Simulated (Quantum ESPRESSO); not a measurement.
**BaO (Fm-3m): the LO frequency by hand**

How high does the longitudinal optical mode of BaO (Fm-3m) lie, given the transverse one, the Born charge and ε∞?

Program: Quantum ESPRESSO 7.5. Level of theory: DFT LDA, scalar-relativistic, plane waves, PseudoDojo norm-conserving pseudopotentials. Results are calculated unless marked as measured.

The database entry behind the starting cell differs from later determinations by our own check (about 0.7 % short), so it need not match the best structure at ambient conditions.

### Step 1. The relaxed structure

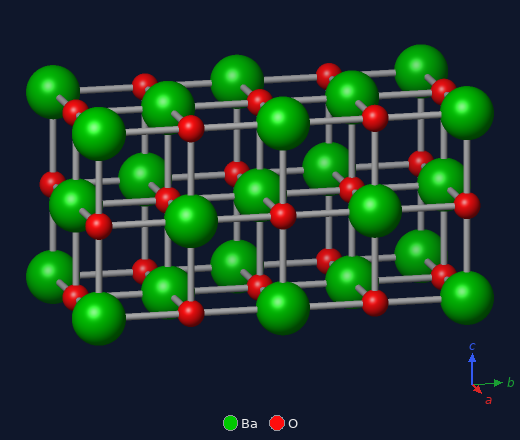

Start, viewed slightly off an axis; barium green, oxygen red. 1×2×1 cells are drawn. This picture shows the conventional cell, with its axes. Some periodic images of atoms are drawn too.

This is the cell after its relaxation at this level of theory, not the database cell from which that began.

### Step 2. What the response run gave

A linear-response run on the relaxed cell, with the response to an electric field; only its zone-centre results are used. Cutoff 84 Ry, k mesh 12×12×12.

The log of the run:

```text
[banners, grids, parts of the stress and lines that vanish by symmetry left out]
Program PHONON v.7.5
     Reading xml data from directory:

[...]
Exchange-correlation= PW
                           (   1   4   0   0   0   0   0)
[...]
kinetic-energy cut-off    =      84.0000  Ry
     charge density cut-off    =     336.0000  Ry
     convergence threshold     =      1.0E-18
[...]
Exchange-correlation= PW
                           (   1   4   0   0   0   0   0)
[...]
q = (   0.0000000   0.0000000   0.0000000 )
     49 Sym.Ops. (with q -> -q+G )
     G cutoff =  903.3908  (  28475 G-vectors)     FFT grid: ( 45, 45, 45)
     number of k points=    72
[...]
Mode symmetry, O_h (m-3m)  point group:
[...]
Dielectric constant
[...]
End of electric fields calculation
          Dielectric constant in cartesian axis
          (       4.328509947      -0.000000000      -0.000000000 )
          (      -0.000000000       4.328509947       0.000000000 )
          (      -0.000000000       0.000000000       4.328509947 )
          Effective charges (d Force / dE) in cartesian axis without acoustic sum rule applied (asr)
           atom    1  Ba    Mean Z*:        2.79628
      Ex  (        2.79628       -0.00000        0.00000 )
      Ey  (       -0.00000        2.79628       -0.00000 )
      Ez  (        0.00000       -0.00000        2.79628 )
           atom    2  O     Mean Z*:       -2.79645
      Ex  (       -2.79645        0.00000        0.00000 )
      Ey  (        0.00000       -2.79645       -0.00000 )
      Ez  (        0.00000       -0.00000       -2.79645 )
          Effective charges Sum: Mean:       -0.00016
[...]
Effective charges (d Force / dE) in cartesian axis with asr applied:
           atom    1  Ba    Mean Z*:        2.79637
[...]
atom    2  O     Mean Z*:       -2.79637
[...]
Representation #   1 modes #   1   2   3
[...]
End of self-consistent calculation
     Convergence has been achieved
     Representation #   2 modes #   4   5   6
[...]
End of self-consistent calculation
     Convergence has been achieved
[...]
Dielectric constant in cartesian axis
          (       4.328509947      -0.000000000      -0.000000000 )
          (      -0.000000000       4.328509947       0.000000000 )
          (      -0.000000000       0.000000000       4.328509947 )
          Effective charges (d Force / dE) in cartesian axis without acoustic sum rule applied (asr)
           atom    1  Ba    Mean Z*:        2.79628
      Ex  (        2.79628       -0.00000        0.00000 )
      Ey  (       -0.00000        2.79628       -0.00000 )
      Ez  (        0.00000       -0.00000        2.79628 )
           atom    2  O     Mean Z*:       -2.79645
      Ex  (       -2.79645        0.00000        0.00000 )
      Ey  (        0.00000       -2.79645       -0.00000 )
      Ez  (        0.00000       -0.00000       -2.79645 )
          Effective charges Sum: Mean:       -0.00016
[...]
Effective charges (d Force / dE) in cartesian axis with asr applied:
           atom    1  Ba    Mean Z*:        2.79637
[...]
atom    2  O     Mean Z*:       -2.79637
[...]
q = (    0.000000000   0.000000000   0.000000000 )
[...]
freq (    1) =       0.024870 [THz] =       0.829559 [cm-1]
     freq (    2) =       0.024870 [THz] =       0.829559 [cm-1]
     freq (    3) =       0.024870 [THz] =       0.829559 [cm-1]
     freq (    4) =       2.935693 [THz] =      97.924182 [cm-1]
     freq (    5) =       2.935693 [THz] =      97.924182 [cm-1]
     freq (    6) =       2.935693 [THz] =      97.924182 [cm-1]
[...]
Mode symmetry, O_h (m-3m)  point group:
     freq (   1-   3) =          0.8  [cm-1]   --> T_1u G_15  G_4- I
     freq (   4-   6) =         97.9  [cm-1]   --> T_1u G_15  G_4- I

   JOB DONE.
```

```tsv
quantity	value
cell volume Ω (Å³)	40.512
mass of Ba (u)	137.327
mass of O (u)	15.999
Born charge of Ba, raw (e)	2.796
Born charge of O, raw (e)	-2.796
ε∞	4.329
ω(TO) after the sum rule (cm⁻¹)	97.9
```

### Step 3. The calculation

The charges must sum to zero over the cell; taking off their mean, 0.000 e, leaves Z* = 2.796 e on Ba. In the polar mode Ba moves against O, so the reduced mass is μ = 137.33 × 16.00 / 153.33 = 14.330 u.

A longitudinal wave builds up a field that adds to the restoring force: ω(LO)² = ω(TO)² + 4π Z*² / (μ Ω ε∞), in Hartree atomic units. With μ = 26121 electron masses and Ω = 273.39 bohr³ the second term is 3.1789e-06 Ha², or 153125 cm⁻² (1 Ha = 219474.6 cm⁻¹).

So ω(LO) = √(9582 + 153125) = 403.4 cm⁻¹, and by the Lyddane-Sachs-Teller relation ε₀ = ε∞ (ω(LO)/ω(TO))² = 73.50.

### Step 4. Check against the program

The analysis program adds the same non-analytic term to the full matrix, here for q along (1 0 0).

The log of the run:

```text
[banner, memory and clock lines left out]
Program DYNMAT v.7.5

     Reading Dynamical Matrix from file g.dyn
     ...Force constants read
     ...epsilon and Z* read

     Polarizability (A^3 units)
     multiply by 0.474045 for Clausius-Mossotti correction
        10.730688   -0.000000   -0.000000
        -0.000000   10.730688    0.000000
        -0.000000    0.000000   10.730688

     IR activities are in (D/A)^2/amu units

# mode   [cm-1]    [THz]      IR
    1      0.00    0.0000    0.0000
    2      0.00    0.0000    0.0000
    3      0.00    0.0000    0.0000
    4     97.89    2.9348   12.5899
    5     97.89    2.9348   12.5899
    6    403.37   12.0928   12.5899
```

ε₀ comes from the program's run without a direction of q.

```tsv
quantity	by hand	program
ω(LO) (cm⁻¹)	403.4	403.4
ε₀	73.50	73.49
```

### Step 5. Outcome

| Quantity | Value |
| --- | --- |
| TO mode | 97.89 cm⁻¹ |
| LO mode | 403.4 cm⁻¹ |
| static dielectric constant | 73.49 |

In words: The LO mode of BaO (Fm-3m) lies at 403 cm⁻¹, 305 cm⁻¹ above the TO mode; the formula meets the program within 0.1 cm⁻¹, as it must for a cubic crystal with one polar mode. ω(LO)² − ω(TO)² goes with Z*²/ε∞: an error of 5 % in ε∞ would move the LO mode by 9.1 cm⁻¹, and semilocal functionals tend to overestimate ε∞. These are harmonic values at zero temperature, at the volume of this functional, for the structure held cubic; stability elsewhere in the zone is no part of this calculation.

Wall times in the study that this comes from, which may hold more runs than are used here (LDA, BaO, 2 atoms, k-mesh 12×12×12, cutoff 84 Ry), on shared hosts:

| program | run | hardware | runs | wall time |
| --- | --- | --- | --- | --- |
| Quantum ESPRESSO's pw.x | SCF | 8 MPI ranks of Intel Xeon at 2.70GHz | 1 | 16 s |
| Quantum ESPRESSO's ph.x | phonons by linear response | 8 MPI ranks of Intel Xeon at 2.70GHz | 1 | 4.6 min |
| Quantum ESPRESSO's dynmat.x | zone-centre modes, IR and Raman | 1 thread of Intel Xeon at 2.70GHz | 2 | 0.67 to 0.7 s each |

Each time is that of one step. Some steps read the files of earlier runs, which need not all be listed here.

[Host names and launcher messages were left out of these logs when they were recorded.]

[Logs are printed without paths, hosts, clocks, repeated set-up lines and the standing remarks that a program may print on its own settings, such as how far it seeks lower states.]

[Hosts, paths, dates, database ids (printed as entryN), source tags and the programs' standing remarks are cut or masked in the printed files.]
